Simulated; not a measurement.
**Al$_{2}$BAs$_{3}$: single-point calculation**

- system: Al$_{2}$BAs$_{3}$ (P6₃mc, 12 atoms in the cell)
- method: DFT, PBE, plane waves, PAW, no spin polarisation

The structure was made by a generator, so it may or may not be a known phase. Figures and captions count atoms from 1; the log counts them from 0 in places.

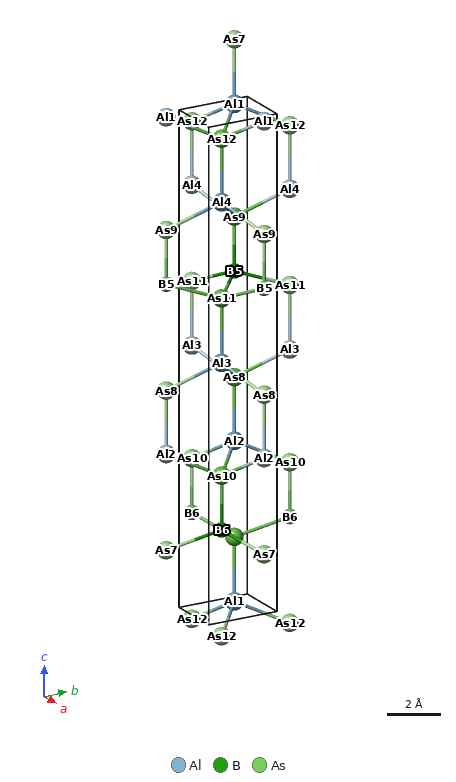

Figure 1. The structure (ball-and-stick view of the cell of the calculation, seen slightly off an axis; neighbours outside the cell are drawn fainter; atoms are numbered from 1 in the order of the input). Near neighbours in the crystal (not all of them lie inside the picture): Al has 4 As at 2.40 to 2.50 Å; B has 4 As at 2.10 to 2.30 Å; As has 1 Al at 2.50 Å and 3 B at 2.30 Å; As has 4 Al at 2.40 to 2.46 Å; As has 3 Al at 2.40 Å and 1 B at 2.10 Å.

**Results in brief**

| quantity | value |
| --- | --- |
| outcome | converged |
| space group (tolerance 0.01 Å) | P6₃mc (186) |
| electrons treated | 108 |
| free energy | −31600.1273 eV |
| Fermi energy | 7.620 eV |
| gap on the k-point mesh | 0.19 eV |
| pressure | 0.01 GPa |
| largest force (length of the vector) | 0.007 eV/Å |
| hardware | 1 thread of Intel Xeon (Granite Rapids), 192 GiB of memory available, shared host |
| wall time | 2.3 min |
| peak memory | 1.8 GiB |

**Notes**

Settings chosen away from the usual ones: scf.algorithm set to direct_min; kpoints.mp_grid.grid set to [15, 15, 2] (from [12, 12, 2]); scf.mixing.algorithm set to broyden; scf.mixing.beta set to 0.7; scf.mixing.ndim set to 8.

**Input**
```yaml
crystal:
  lattice:
    - [3.8219232796, 0.0, 0.0]
    - [-1.9109616398, 3.3098826515, 0.0]
    - [0.0, 0.0, 19.2602799086]
  atoms:
    - { symbol: Al, position: [0.3333333333, 0.6666666667, 0.0058727686] }
    - { symbol: Al, position: [0.3333333333, 0.6666666667, 0.3288577048] }
    - { symbol: Al, position: [0.6666666667, 0.3333333333, 0.5058727686] }
    - { symbol: Al, position: [0.6666666667, 0.3333333333, 0.8288577048] }
    - { symbol: B, position: [0.3333333333, 0.6666666667, 0.6700825456] }
    - { symbol: B, position: [0.6666666667, 0.3333333333, 0.1700825456] }
    - { symbol: As, position: [0.3333333333, 0.6666666667, 0.1355288992] }
    - { symbol: As, position: [0.3333333333, 0.6666666667, 0.4564470147] }
    - { symbol: As, position: [0.3333333333, 0.6666666667, 0.7792110771] }
    - { symbol: As, position: [0.6666666667, 0.3333333333, 0.2792110771] }
    - { symbol: As, position: [0.6666666667, 0.3333333333, 0.6355288992] }
    - { symbol: As, position: [0.6666666667, 0.3333333333, 0.9564470147] }
basis:
  ecutwfc: 420
kpoints:
  mp_grid: { grid: [15, 15, 2] }
hamiltonian:
  xc: pbe
scf:
  occupations: { method: gaussian, width: 0.01 }
  algorithm: direct_min
  mixing: { algorithm: broyden, beta: 0.7, ndim: 8 }
output:
  forces: true
  eigenvalues: true
  stress: true
```

Command:
```bash
dft run input.yaml --threads 1 --pin off --max-ram 2560MiB --backend cpu --events-out ev --progress --plain --runs-dir out
```

**Log**
```
Engine: dft, x86_64-unknown-linux-gnu
Pseudopotentials: kind: paw
Pseudopotential: Al, paw, valence charge 3, recommended cutoff 420 eV (normal), Al.paw
Pseudopotential: B, paw, valence charge 3, recommended cutoff 420 eV (normal), B.paw
Pseudopotential: As, paw, valence charge 15, recommended cutoff 420 eV (normal), As.paw
Functional definition: PBE
  parameter kappa = 0.804
  parameter beta = 0.06672455060314922
  exchange = pbe_x(kappa = kappa, mu = beta*pi^2/3)
  correlation = pbe_c(beta = beta)
Crystal: 12 atoms, lattice volume = 243.645 Å³
Basis set: ecut = 420 eV, 4793 PW (Γ), exchange–correlation on 54×54×270 points (8 copies of the dense FFT grid, shifted against one another)
Bands: 66, of which v1, the nominal top of the filled ones, is band 54 counted from 1 (53 counted from 0)
Symmetry: 12 space group operations
Space group: P63mc (ITA 186), of the structure as read, at distance tolerance 6.2e-5 Å
k-points: 54 of 450
Non-local potential: Al, projectors of the file, l = 0: 2, l = 1: 2, l = 2: 1
Non-local potential: B, projectors of the file, l = 0: 2, l = 1: 2, l = 2: 1
Non-local potential: As, projectors of the file, l = 0: 2, l = 1: 2, l = 2: 3, l = 3: 1
PAW form: soft (Blöchl's): semilocal exchange-correlation on the pseudo side does not see the compensation charge
PAW one-centre angular grid: Al, 110 points (default); XC on 64 Gauss nodes
PAW one-centre angular grid: B, 110 points (default); XC on 64 Gauss nodes
PAW one-centre angular grid: As, 590 points (default); XC on 64 Gauss nodes
Initial density: superposition of atomic densities (neutral atoms: chi_scale 0, normalization atom), corrected by the library's trained network
Initial wavefunctions: pseudopotential atomic-orbital guess
Functional: x = pbe(κ = 0.804, μ = 0.2195149727645171), c = pbe(β = 0.06672455060314922)
SCF iter   1: F=—  HF=-31600.128322 eV  |F-HF|=—  |Δ(HF+E_count)|=         —  Δρ=1.63e-3  dr2=1.90e-2  ethr=1.77e-3  ⟨swp⟩=10.1  Hψ=15228  notcnv=2
preconditioner: auto → Resta (q_TF=auto, 2.382 Å⁻¹)  ε∞=4.7  [insulator: Δε(μ)=0.262 eV  Ē_g=8.566 eV  σ=0.010 eV  W_gap=1.00  n_scr=68 (ndim 8)  ℏωp=16.5 eV  f_vac=0.014  D(μ)=0.00/eV (n_scr^D=0)  ε∞_Penn≈4.7]
SCF iter   2: F=—  HF=-31600.129798 eV  |F-HF|=—  |Δ(HF+E_count)|=   1.48e-3  Δρ=1.03e-3  dr2=6.76e-3  ethr=1.76e-5  ⟨swp⟩=7.7  Hψ=11600  notcnv=0  defer=20
SCF iter   3: F=—  HF=-31600.127695 eV  |F-HF|=—  |Δ(HF+E_count)|=   2.10e-3  Δρ=3.31e-4  dr2=1.95e-3  ethr=6.26e-6  ⟨swp⟩=6.1  Hψ=9509  notcnv=0  defer=20
iter 4 solved again at ethr=3.97e-8 eV; its pass at ethr=1.81e-6 eV (dr2=4.29e-5 eV) is discarded
SCF iter   4: F=—  HF=-31600.127344 eV  |F-HF|=—  |Δ(HF+E_count)|=   3.50e-4  Δρ=8.39e-5  dr2=5.20e-5  ethr=3.97e-8  ⟨swp⟩=4.1  Hψ=18037  notcnv=0  defer=1
eigensolver tolerance schedule calibrated: the retry pair's looser diagonalisation under-reported the residual by θ = 0.17 (0.11/decade); ethr = c·dr2/N_el runs at the constant in force after the calibration composes with the one it found (an armed cap, an earlier calibration), c = 9.1e-2
SCF iter   5: F=—  HF=-31600.127325 eV  |F-HF|=—  |Δ(HF+E_count)|=   1.99e-5  Δρ=9.39e-6  dr2=3.17e-7  ethr=3.97e-8  ⟨swp⟩=3.2  Hψ=7035  notcnv=0  defer=9
SCF iter   6: F=-31600.127325 eV  HF=-31600.127325 eV  |F-HF|=4.78e-8  |Δ(HF+E_count)|=   1.78e-7  Δρ=2.51e-6  dr2=2.33e-8  ethr=2.66e-10  ⟨swp⟩=4.1  Hψ=11667  notcnv=0  defer=1
SCF 1 converged in 6 iterations: F = -31600.127325 eV  dr2 = 2.33e-8
  Residual-converged pass: ⟨swp⟩=3.0  Hψ=6925  notcnv=0  max |occ|·‖R‖ = 6.5e-6 eV (tolerance 6.7e-6 eV)  dr2=2.34e-8  dr2_onsite=6.34e-8  max |Δocc| = 3.3e-46
  greatest PAW one-centre occupation: 0.999 electrons in one spin orbital (limit 2), on the As atom at site 6 (counted from 0), in its partial waves of l = 2
SCF converged after 6 iterations
Stability not checked: this state was not tested for a lower state beside it, because a direct minimisation reached the state, and no test of it is asked (direct_minimisation; see scf.lower_state_search)
Free energy (F): -31600.127325 eV
Harris-Foulkes:  -31600.127325 eV  (|F-HF|=4.78e-8)
Internal energy: -31600.127325 eV  (E = F + TS)
E sigma→0 (E₀):  -31600.127325 eV
Fermi energy:    7.620300 eV
--- Per-component energies (eV) ---
  E_band       = -1562.556264
  E_kinetic    = 797.960667
  E_local      = -12404.743463  (includes V_loc(G=0)·N_el)
  E_nonlocal   = -3955.101230
  E_hartree    = 6648.243540
  E_xc         = -694.515357
  E_vxc        = -662.705735  (∫ρ·V_xc dr)
  E_paw        = -13041.949568  (= ΣΔE_a)
  E_vpaw       = 1365.546431  (= ΣTr[D̂ρ^β])
  E_aug_tail   = 0.000039  (compensation charges beyond the density's cutoff)
  E_ewald      = -8950.021954
  E_smearing   = -0.000000  (= −TS)
  E_closure    = 0.000000  (closes the sum)
  Σ components = -31600.127325   (vs F -31600.127325, Δ=0.00e0)
--- Forces (eV/Å), atoms counted from 1 ---
  atom   1  Al     0.00000000    -0.00000000    -0.00371209
  atom   2  Al     0.00000000    -0.00000000    -0.00327503
  atom   3  Al     0.00000000     0.00000000    -0.00371209
  atom   4  Al    -0.00000000     0.00000000    -0.00327503
  atom   5  B      0.00000000    -0.00000000    -0.00724848
  atom   6  B      0.00000000     0.00000000    -0.00724848
  atom   7  As     0.00000000    -0.00000000     0.00607114
  atom   8  As     0.00000000    -0.00000000     0.00511732
  atom   9  As     0.00000000    -0.00000000     0.00303331
  atom  10  As    -0.00000000     0.00000000     0.00303331
  atom  11  As    -0.00000000     0.00000000     0.00607114
  atom  12  As    -0.00000000     0.00000000     0.00511732
  max |Σ_I F_I| component: 2.77e-5 eV/Å
--- Stress (GPa, compression-positive) ---
       -0.003601       0.000000      -0.000000
       -0.000000      -0.003601      -0.000000
       -0.000000      -0.000000       0.034604
  P = ⅓ Tr σ = 0.0091 GPa (0.091 kbar)
--- Band table (eV; the first three rows and the last of 54) ---
  k-point 0: bands = ["-28.2295", "-28.2295", "-28.2295", "-28.2295", "-28.2000", "-28.2000", "-28.2000", "-28.2000", "-28.1981", "-28.1981", "-27.4756", "-27.4756", "-27.4580", "-27.4580", "-27.4580", "-27.4580", "-27.4313", "-27.4313", "-27.4313", "-27.4313", "-27.3728", "-27.3728", "-27.3614", "-27.3614", "-27.3614", "-27.3614", "-27.3374", "-27.3374", "-27.3374", "-27.3374", "-5.5967", "-5.5071", "-4.8552", "-4.4558", "-4.1322", "-3.7300", "0.6451", "1.5314", "2.2313", "4.0944", "4.9816", "5.7368", "5.7368", "5.7596", "5.7596", "6.8298", "6.8327", "6.8327", "7.0049", "7.0049", "7.3454", "7.3454", "7.5238", "7.5238", "7.7164", "7.8902", "9.6262", "10.1840", "10.2418", "10.4063", "10.4063", "10.4796", "10.4796", "10.7429", "11.1859", "11.4565"]
  k-point 1: bands = ["-28.2295", "-28.2295", "-28.2295", "-28.2295", "-28.2000", "-28.2000", "-28.2000", "-28.2000", "-28.1981", "-28.1981", "-27.4756", "-27.4756", "-27.4580", "-27.4580", "-27.4580", "-27.4580", "-27.4313", "-27.4313", "-27.4313", "-27.4313", "-27.3728", "-27.3728", "-27.3614", "-27.3614", "-27.3614", "-27.3614", "-27.3374", "-27.3374", "-27.3374", "-27.3374", "-5.5570", "-5.5570", "-4.6953", "-4.6953", "-3.8875", "-3.8875", "0.9584", "0.9584", "3.1107", "3.1107", "5.7479", "5.7479", "5.7479", "5.7479", "6.0028", "6.0028", "6.9055", "6.9055", "6.9055", "6.9055", "7.4480", "7.4480", "7.4480", "7.4480", "7.8523", "7.8523", "9.9910", "9.9910", "10.4419", "10.4419", "10.4419", "10.4419", "10.5976", "10.5976", "11.0274", "11.0274"]
  k-point 2: bands = ["-28.2295", "-28.2295", "-28.2294", "-28.2294", "-28.2001", "-28.2001", "-28.2000", "-28.2000", "-28.1981", "-28.1981", "-27.4755", "-27.4755", "-27.4581", "-27.4581", "-27.4580", "-27.4580", "-27.4313", "-27.4313", "-27.4312", "-27.4312", "-27.3728", "-27.3728", "-27.3614", "-27.3614", "-27.3614", "-27.3614", "-27.3374", "-27.3374", "-27.3373", "-27.3373", "-5.5521", "-5.4631", "-4.8118", "-4.4149", "-4.0939", "-3.6953", "0.6792", "1.5430", "2.2575", "4.0435", "4.9191", "5.3353", "5.3789", "5.6450", "5.6697", "6.4148", "6.6534", "6.7381", "6.7998", "6.9220", "7.0154", "7.0437", "7.2706", "7.4634", "8.1795", "8.2759", "9.8034", "10.2303", "10.3511", "10.5265", "10.5277", "10.5938", "10.6192", "10.9687", "11.4221", "11.5815"]
  k-point 53: bands = ["-28.2283", "-28.2283", "-28.2276", "-28.2276", "-28.2006", "-28.2006", "-28.2006", "-28.2006", "-28.1966", "-28.1966", "-27.4740", "-27.4740", "-27.4587", "-27.4587", "-27.4584", "-27.4584", "-27.4300", "-27.4300", "-27.4298", "-27.4298", "-27.3713", "-27.3713", "-27.3621", "-27.3621", "-27.3618", "-27.3618", "-27.3361", "-27.3361", "-27.3359", "-27.3359", "-3.4689", "-3.4689", "-3.2583", "-3.2583", "-3.0481", "-3.0481", "0.5073", "0.5073", "1.7213", "1.7213", "2.1133", "2.1133", "2.5445", "2.5445", "3.4069", "3.4069", "4.2461", "4.2461", "4.2971", "4.2971", "4.4778", "4.4778", "5.5562", "5.5562", "9.3852", "9.3852", "9.6579", "9.6579", "11.4402", "11.4402", "11.6134", "11.6134", "11.6409", "11.6409", "12.4429", "12.4429"]
```

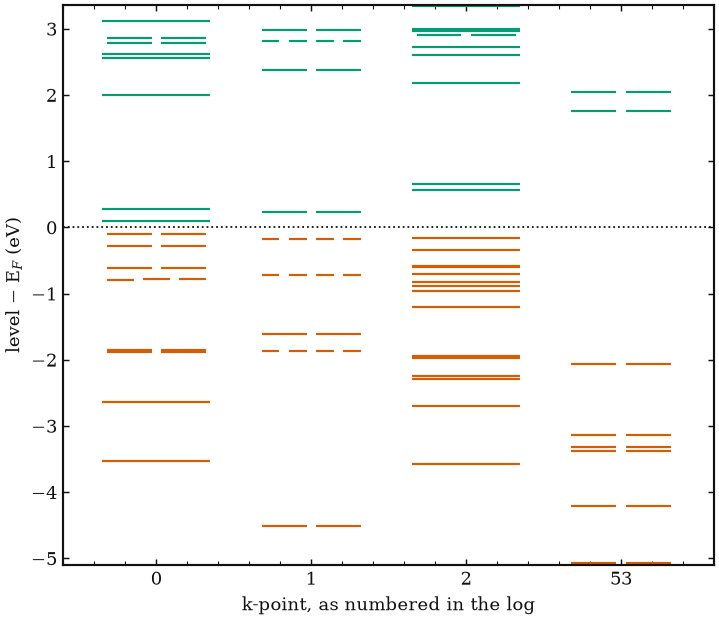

Figure 2. Kohn–Sham levels near the Fermi level (dotted) at the few k-points that the log prints; levels within 0.02 eV of each other stand side by side. Among these points the highest filled and lowest empty levels are 0.19 eV apart, which is the gap on the mesh.
